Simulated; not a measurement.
# NaCl: single-point calculation

The run: single-point calculation of NaCl (2 atoms in the cell). Method and program: DFT, HSE06, plane waves, PAW, no spin polarisation (unnamed code).

The structure derives from an entry of the Crystallography Open Database. The geometry comes from this level: r2SCAN. Figures and captions count atoms from 1; the log counts them from 0 in places.

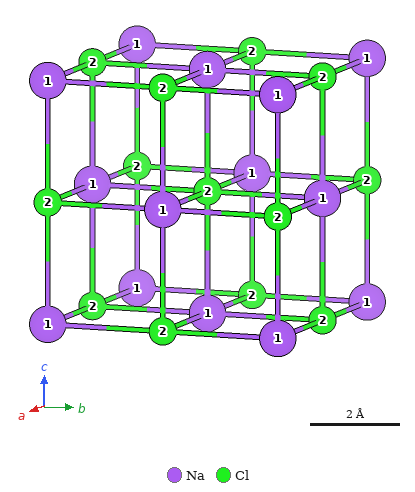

Figure 1. The structure as given in the input (ball-and-stick view of the cell 4 times as large as that of the calculation, set on its symmetry axes, seen slightly off an axis; atoms are numbered from 1 in the order of the input). An atom can appear more than once, as a periodic image. Near neighbours in the periodic cell (some may lie outside the picture): Na has 6 Cl at 2.80 Å; Cl has 6 Na at 2.80 Å.

### Input
```yaml
crystal:
  lattice:
    - [0.0, 2.8027319616, 2.8027319616]
    - [2.8027319616, 0.0, 2.8027319616]
    - [2.8027319616, 2.8027319616, 0.0]
  atoms:
    - { symbol: Na, position: [0.0, 0.0, 0.0] }
    - { symbol: Cl, position: [0.5, 0.5, 0.5] }
kpoints:
  mp_grid: { grid: [4, 4, 4] }
  band_path:
    path:
      - [0.0, 0.0, 0.0]
      - [0.5, 0.0, 0.5]
      - [0.625, 0.25, 0.625]
      - [0.375, 0.375, 0.75]
      - [0.5, 0.5, 0.5]
      - [0.5, 0.25, 0.75]
    npoints: 1
hamiltonian:
  xc: hse06
scf:
  occupations: { method: fixed }
  n_extra_bands: 4
output:
  forces: true
  stress: true
  eigenvalues: true
```

Hardware: 4 threads of Arm Neoverse V1, 24 GiB of memory available, shared host.

Launched with:
```bash
dft run input.yaml --threads 4 --pin off --max-ram 3686MiB --backend cpu --events-out ev --progress --plain --runs-dir out
```

### The program's output
```
Warning: output.stress: scf.convergence.dr2_threshold = 1e-7 eV (the SCF's general default) is looser than the 2e-10 eV advised for a printed stress (1e-10 eV for each atom of the cell: 2). What an SCF threshold leaves in a stress goes as its square root, and in the free energy as the threshold itself, and one threshold admits the most on a small cell: of the crystals measured, under no hybrid functional and no lock of the moments, on runs that ended without the residual-converged pass, on stresses that held no estimate of that error, the worst erred by over 100 MPa in a component at 1e-7 eV an atom and by under 5 at 1e-10. Set scf.convergence.dr2_threshold to 2e-10 eV or tighter. The threshold is an SCF's pass mark: one that does not reach it within its budget of iterations ends unconverged, or closes short of it on a stop that the run arms, and scf.convergence.dr2_threshold's page says what that costs each kind of run
Warning: output.stress: scf.exx.energy_threshold = 1e-6 eV is looser than the 2e-8 eV advised for a stress under a hybrid functional (1e-8 eV for each atom of the cell: 2). Every SCF of the exchange loop can meet its threshold on dr2 while the loop round them stops early: no threshold on dr2 bounds what that leaves in the stress. Set scf.exx.energy_threshold to 2e-8 eV or tighter. The threshold is the loop's pass mark: a loop that does not reach it within its budget of cycles ends unconverged, and scf.exx.energy_threshold's page has the law
scf.n_extra_bands = 4 over 8 filled bands (N_el = 16.0): the run solves 12 bands
Engine: dft, aarch64-unknown-linux-gnu
Pseudopotentials: kind: paw
Pseudopotential: Na, paw, valence charge 9, recommended cutoff 420 eV (normal), Na.paw
Pseudopotential: Cl, paw, valence charge 7, recommended cutoff 420 eV (normal), Cl.paw
Functional definition: HSE06
  parameter a = 0.25
  parameter omega = 0.11/bohr
  exchange = pbe_x - a*pbe_x_sr(omega) + a*exact_x_sr(omega)
  correlation = pbe_c
davidson cushion auto → on  (no smearing: the cushion is to keep the highest requested band from converging to the state above it; pin scf.eigensolver.cushion to override)
Crystal: 2 atoms, lattice volume = 44.033 Å³
Basis set: ecut = 420 eV, 869 PW (Γ), exchange–correlation on 54×54×54 points (8 copies of the dense FFT grid, shifted against one another)
Bands: 12, of which v1, the nominal top of the filled ones, is band 8 counted from 1 (7 counted from 0)
Symmetry: 48 space group operations
Space group: Fm-3m (ITA 225), of the structure as read, at distance tolerance 3.5e-5 Å
k-points: 8 of 64
Non-local potential: Na, projectors of the file, l = 0: 3, l = 1: 2, l = 2: 1
Non-local potential: Cl, projectors of the file, l = 0: 2, l = 1: 2, l = 2: 2
PAW form: soft (Blöchl's): semilocal exchange-correlation on the pseudo side does not see the compensation charge
PAW frozen core: Na, regenerated for the run's functional, and the local potential with it (the file was generated under x = pbe(κ = 0.804, μ = 0.2195149727645171), c = pbe(β = 0.06672455060314922))
PAW frozen core: Cl, regenerated for the run's functional, and the local potential with it (the file was generated under x = pbe(κ = 0.804, μ = 0.2195149727645171), c = pbe(β = 0.06672455060314922))
PAW one-centre angular grid: Na, 110 points (default); XC on 96 Gauss nodes
PAW one-centre angular grid: Cl, 110 points (default); XC on 64 Gauss nodes
Initial density: superposition of atomic densities (neutral atoms: chi_scale 0, normalization atom), corrected by the library's trained network
Initial wavefunctions: pseudopotential atomic-orbital guess
Functional: x = pbe(κ = 0.804, μ = 0.2195149727645171), c = pbe(β = 0.06672455060314922), warm-up for x = pbe(κ = 0.804, μ = 0.2195149727645171) + 0.25 (exact − pbe) at short range (hse, ω = 0.20786987370883472 Å⁻¹), c = pbe(β = 0.06672455060314922); HSE06 as pw.x's `hse` composes it (authors' and Libxc's form: `xc: wpbeh`)
SCF iter   1: F=—  HF=-2569.543462 eV  |F-HF|=—  |Δ(HF+E_count)|=         —  Δρ=5.44e-4  dr2=1.60e-4  ethr=1.77e-3  ⟨swp⟩=2.0  Hψ=701  notcnv=0
preconditioner: auto → none  [insulator: Δε(μ)=5.168 eV  Ē_g=20.999 eV  n_scr=14 (ndim 8)  ℏωp=20.9 eV  f_vac=0.031]
iter 2 solved again at ethr=9.80e-9 eV; its pass at ethr=1.00e-6 eV (dr2=1.57e-6 eV) is discarded
SCF iter   2: F=-2569.543369 eV  HF=-2569.543373 eV  |F-HF|=4.15e-6  |Δ(HF+E_count)|=   8.83e-5  Δρ=7.79e-5  dr2=1.56e-6  ethr=9.80e-9  ⟨swp⟩=3.0  Hψ=549  notcnv=0  defer=1
SCF 1 stopped early in 2 iterations: F = -2569.543369 eV  dr2 = 1.56e-6
  greatest PAW one-centre occupation: 0.999 electrons in one spin orbital (limit 2), on the Na atom at site 0 (counted from 0), in its partial waves of l = 0
Initial density: handed on by an earlier stage of this run
Initial wavefunctions: those handed on with the density
Functional: x = pbe(κ = 0.804, μ = 0.2195149727645171) + 0.25 (exact − pbe) at short range (hse, ω = 0.20786987370883472 Å⁻¹), c = pbe(β = 0.06672455060314922); HSE06 as pw.x's `hse` composes it (authors' and Libxc's form: `xc: wpbeh`)
Exchange kernel: α = 0.2500, screened, ω = 0.2079 Å⁻¹, Wigner–Seitz truncation, v(0) = 1025.5717 eV·Å³, q-mesh 4×4×4, nearest image of the exchange supercell L = 15.85 Å, pair-density grid 15×15×15, without the augmentation charges, whose exchange is taken in its separable form by FFT convolution over the k-point mesh (sized by the pseudopotential files, 24×24×24 at the most), smooth part of the exact exchange by density-matrix convolution
Frozen-core exchange: fock
SCF iter   1: F=—  HF=-2570.496173 eV  |F-HF|=—  |Δ(HF+E_count)|=         —  Δρ=4.91e-3  dr2=5.68e-3  ethr=9.76e-8  ⟨swp⟩=7.1  Hψ=536  notcnv=0
preconditioner: auto → none  [insulator: Δε(μ)=6.528 eV  Ē_g=15.512 eV  n_scr=14 (ndim 8)  ℏωp=15.8 eV  f_vac=0.030]
SCF iter   2: F=—  HF=-2570.493236 eV  |F-HF|=—  |Δ(HF+E_count)|=   2.94e-3  Δρ=1.38e-3  dr2=6.50e-4  ethr=9.76e-8  ⟨swp⟩=4.0  Hψ=380  notcnv=0
SCF iter   3: F=—  HF=-2570.494866 eV  |F-HF|=—  |Δ(HF+E_count)|=   1.63e-3  Δρ=6.88e-4  dr2=1.29e-4  ethr=9.76e-8  ⟨swp⟩=4.0  Hψ=365  notcnv=0
SCF iter   4: F=—  HF=-2570.494829 eV  |F-HF|=—  |Δ(HF+E_count)|=   3.69e-5  Δρ=1.33e-4  dr2=5.78e-6  ethr=9.76e-8  ⟨swp⟩=3.0  Hψ=320  notcnv=0
SCF iter   5: F=-2570.494830 eV  HF=-2570.494829 eV  |F-HF|=1.24e-6  |Δ(HF+E_count)|=   4.46e-7  Δρ=1.00e-5  dr2=7.25e-7  ethr=3.18e-8  ⟨swp⟩=3.0  Hψ=256  notcnv=0
SCF 2 stopped early in 5 iterations: F = -2570.494830 eV  dr2 = 7.25e-7
hybrid outer 1: dexx = +1.769e-3 eV, tail = 7.53e-6 eV
Exchange kernel: α = 0.2500, screened, ω = 0.2079 Å⁻¹, Wigner–Seitz truncation, v(0) = 1025.5717 eV·Å³, q-mesh 4×4×4, nearest image of the exchange supercell L = 15.85 Å, pair-density grid 15×15×15, without the augmentation charges, whose exchange is taken in its separable form by FFT convolution over the k-point mesh (sized by the pseudopotential files, 24×24×24 at the most), smooth part of the exact exchange by density-matrix convolution
Frozen-core exchange: fock
SCF iter   1: F=—  HF=-2570.494777 eV  |F-HF|=—  |Δ(HF+E_count)|=         —  Δρ=4.21e-5  dr2=3.96e-7  ethr=2.35e-7  ⟨swp⟩=2.1  Hψ=226  notcnv=0
preconditioner: auto → none  [insulator: Δε(μ)=6.560 eV  Ē_g=15.521 eV  n_scr=14 (ndim 8)  ℏωp=15.8 eV  f_vac=0.033]
SCF iter   2: F=-2570.494777 eV  HF=-2570.494777 eV  |F-HF|=5.03e-9  |Δ(HF+E_count)|=   1.61e-7  Δρ=5.46e-6  dr2=9.24e-9  ethr=2.23e-9  ⟨swp⟩=3.0  Hψ=311  notcnv=0
SCF 3 converged in 2 iterations: F = -2570.494777 eV  dr2 = 9.24e-9
  Residual-converged pass: ⟨swp⟩=3.2  Hψ=233  notcnv=0  max |occ|·‖R‖ = 2.2e-6 eV (tolerance 2.4e-6 eV)  dr2=9.25e-9  dr2_onsite=3.15e-9  max |Δocc| = 0.0e0
hybrid outer 2: dexx = +5.661e-8 eV, tail = 2.61e-8 eV, Δε = 2.67e-3 eV (about 2.37e-4 eV left of the loop's levels)
NSCF: frozen V_eff on 6 k-points
hybrid SCF converged: 2 outer / 7 inner (+2 warm-up), last move |dexx| = 5.66e-8 eV, tail = 2.61e-8 eV
Stability not checked: this state was not tested for a lower state beside it, because the functional holds exact exchange (a hybrid, or Hartree-Fock), whose exchange loop this test does not read (fock_operator; see scf.lower_state_search)
Free energy (F): -2570.494777 eV
Frozen-core exchange: fock
Harris-Foulkes:  -2570.494777 eV  (|F-HF|=5.03e-9)
Internal energy: -2570.494777 eV  (E = F + TS)
E sigma→0 (E₀):  -2570.494777 eV
Fermi energy:    0.254103 eV
--- Per-component energies (eV) ---
  E_band       = -270.279376
  E_kinetic    = 283.593034
  E_local      = -1522.509957  (includes V_loc(G=0)·N_el)
  E_nonlocal   = 143.654136
  E_hartree    = 537.454324
  E_xc         = -118.294644
  E_vxc        = -138.395264  (∫ρ·V_xc dr)
  E_exx        = -58.448016  (= α·E_x^exact, valence–valence)
  E_paw        = -893.877232  (= ΣΔE_a)
  E_vpaw       = 5.366850  (= ΣTr[D̂ρ^β])
  E_aug_tail   = 0.000070  (compensation charges beyond the density's cutoff)
  E_ewald      = -941.921428
  E_core_change = -0.145062  (= ΣΔE_core)
  E_smearing   = -0.000000  (= −TS)
  E_closure    = -0.000000  (closes the sum)
  Σ components = -2570.494777   (vs F -2570.494777, Δ=4.55e-13)
--- Forces (eV/Å), atoms counted from 1 ---
  atom   1  Na     0.00000000    -0.00000000    -0.00000000
  atom   2  Cl     0.00000000    -0.00000000    -0.00000000
  max |Σ_I F_I| component: 1.85e-29 eV/Å
--- Stress (GPa, compression-positive) ---
        0.696896       0.000000       0.000000
        0.000000       0.696896       0.000000
        0.000000       0.000000       0.696896
  P = ⅓ Tr σ = 0.6969 GPa (6.969 kbar)
--- Band table (eV; the first three rows and the last of 8) ---
  k-point 0: bands = ["-52.3601", "-22.5267", "-22.5267", "-22.5267", "-13.6334", "0.2541", "0.2541", "0.2541", "6.8141", "12.8276", "12.8276", "12.8276"]
  k-point 1: bands = ["-52.3597", "-22.5420", "-22.5275", "-22.5275", "-13.4487", "-0.9221", "0.1022", "0.1022", "8.3178", "11.7491", "13.1585", "13.1585"]
  k-point 2: bands = ["-52.3593", "-22.5572", "-22.5283", "-22.5283", "-13.2523", "-1.8447", "-0.0413", "-0.0413", "8.9096", "12.6666", "12.7466", "12.7466"]
  k-point 7: bands = ["-52.3590", "-22.5411", "-22.5411", "-22.5370", "-13.1765", "-1.0532", "-1.0532", "-0.5661", "10.6726", "11.4258", "11.4258", "13.2508"]
```

### File bands.tsv
```
# k_distance	band_0	band_1	band_2	band_3	band_4	band_5	band_6	band_7	band_8	band_9	band_10	band_11
# fermi_ev = 0.254103
# lock_threshold_ev = 1e-6
# [0, 0, 0] at k_distance = 0.000000
# [0.5, 0, 0.5] at k_distance = 1.120904
# [0.625, 0.25, 0.625] at k_distance = 1.517203
# [0.375, 0.375, 0.75] at k_distance = 2.203614
# [0.5, 0.5, 0.5] at k_distance = 2.890024
# [0.5, 0.25, 0.75] at k_distance = 3.682623
# levels_relative_to = fermi_ev
# free_energy_ev = -2570.494777
# largest_residual_norms_ev = 1.175e-4 4.688e-4 4.690e-4 4.692e-4 1.029e-4 2.585e-4 4.659e-4 4.629e-4 5.306e-4 4.223e-4 1.012e-3 7.683e-4
0.000000	-52.614238	-22.780787	-22.780787	-22.780787	-13.887501	0.000000	0.000000	0.000000	6.560018	12.573461	12.573461	12.573461
1.120904	-52.613068	-22.801453	-22.789119	-22.789119	-13.448935	-1.831608	-0.663113	-0.663113	9.047696	9.374135	13.032890	16.657339
1.517203	-52.613102	-22.797889	-22.796241	-22.786666	-13.440288	-1.549013	-1.217902	-0.550634	9.690341	10.541057	12.147948	14.452901
2.203614	-52.613102	-22.797889	-22.796241	-22.786666	-13.440288	-1.549013	-1.217902	-0.550634	9.690341	10.541057	12.147948	14.452901
2.890024	-52.613387	-22.811272	-22.782451	-22.782451	-13.506360	-2.098813	-0.295386	-0.295386	8.655472	12.412465	12.492481	12.492481
3.682623	-52.613077	-22.795248	-22.795248	-22.791088	-13.430587	-1.307298	-1.307298	-0.820169	10.418531	11.171687	11.171687	12.996648
```

### Key numbers

```tsv
quantity	value
outcome	converged
space group (tolerance 0.01 Å)	Fm-3m (225)
electrons treated	16
free energy	−2570.4948 eV
Fermi energy	0.254 eV
gap on the k-point mesh	6.56 eV
pressure	0.70 GPa
largest force (length of the vector)	under 0.001 eV/Å
wall time	6.1 s (CPU time 21 s)
peak memory	0.53 GiB
```

### Remarks

The program warns: the exchange loop's threshold is looser than advised for the stress; the SCF threshold is looser than advised for the printed stress.
